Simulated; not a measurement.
Single-point calculation of CHFS$_{2}$

CHFS$_{2}$, SMILES F.S=C=S, computed with RKS PBE0-D4/def2-TZVPPD.

The geometry: rigid move from PBE0-D4/def2-TZVP.

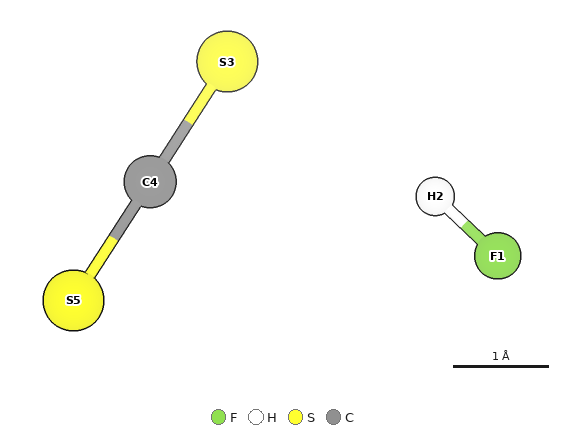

**Figure 1.** The structure (ball-and-stick view, seen at a tilt; atoms are numbered from 1 in the order of the input).

**Input file**
```yaml
crystal:
  periodic: [false, false, false]
  atoms:
    - {symbol: F, position_ang: [-0.038507, -0.209157, -2.225495]}
    - {symbol: H, position_ang: [0.110896, 0.298482, -1.464593]}
    - {symbol: S, position_ang: [0.406573, 1.338261, 0.945023]}
    - {symbol: C, position_ang: [-0.031352, -0.041797, 1.517087]}
    - {symbol: S, position_ang: [-0.464455, -1.406467, 2.086678]}
basis:
  gaussian: {orbitals: "def2-TZVPPD.json"}
hamiltonian: {xc: pbe0, dispersion: d4}
output: {orbitals: {seedname: orbitals}}
```

Machine: 2 CPU threads, shared host.

Launched with:
```bash
dft run in.yaml --threads 2 --pin off --events-out ev --progress --plain --max-ram 5222MiB
```

**What the program printed**
```
Functional definition: PBE0
  name "PBE0"
  cite "Adamo & Barone, J. Chem. Phys. 110, 6158 (1999) doi:10.1063/1.478522"
  cite "Perdew, Burke & Ernzerhof, Phys. Rev. Lett. 77, 3865 (1996) doi:10.1103/PhysRevLett.77.3865"
  parent pbe
  parameter a = 0.25
  parameter kappa = 0.804
  parameter beta = 0.06672455060314922
  exchange = (1 - a)*pbe_x(kappa = kappa, mu = beta*pi^2/3) + a*exact_x
  correlation = pbe_c(beta = beta)
1142 factors; their error is unknown
mean field evaluation 1: about -25428.1503 eV, gradient 4.5e1 eV
mean field evaluation 2: about -25419.8917 eV, gradient 7.6e1 eV
mean field evaluation 4: about -25431.8201 eV, gradient 3.6e0 eV
mean field evaluation 8: about -25431.9116 eV, gradient 2.0e-1 eV
mean field -25431.91163496 eV, -934.6055142159 hartree, gradient 3.3e-5 eV, S^2 0.000000; 0 other end points of the search recorded, 0 dependent functions left out
reference -25431.91168598 eV, -934.6055160908 hartree; 24, 24 occupied and 172, 172 virtual orbitals, 1142 factors
Total energy: -25431.99880286 eV, -934.6087175771 hartree
```

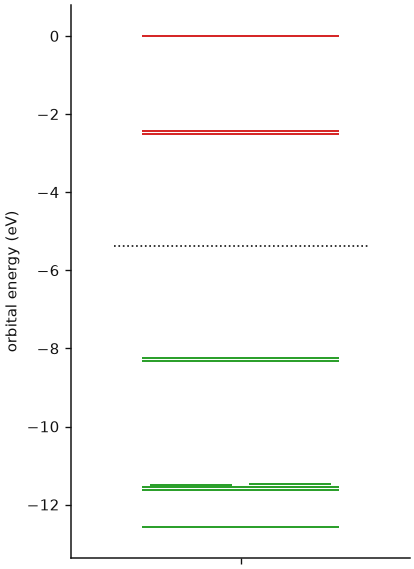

**Figure 2.** Orbital energies near the frontier; the dotted line parts filled from empty levels, and levels within 0.02 eV of each other stand side by side. Highest filled −8.25 eV, lowest empty −2.51 eV, 5.74 eV apart.

**Results in brief**

```json
{"quantity": "outcome", "value": "converged"}
{"quantity": "total energy", "value": "−25431.9988 eV"}
{"quantity": "mean-field energy", "value": "−25431.9117 eV"}
{"quantity": "dispersion energy", "value": "−0.0871 eV"}
{"quantity": "SCF solution under orbital rotations", "value": "stable"}
{"quantity": "HOMO", "value": "−8.25 eV"}
{"quantity": "LUMO", "value": "−2.51 eV"}
{"quantity": "wall time", "value": "3.1 s (CPU time 6 s)"}
{"quantity": "peak memory", "value": "0.4 GiB"}
```
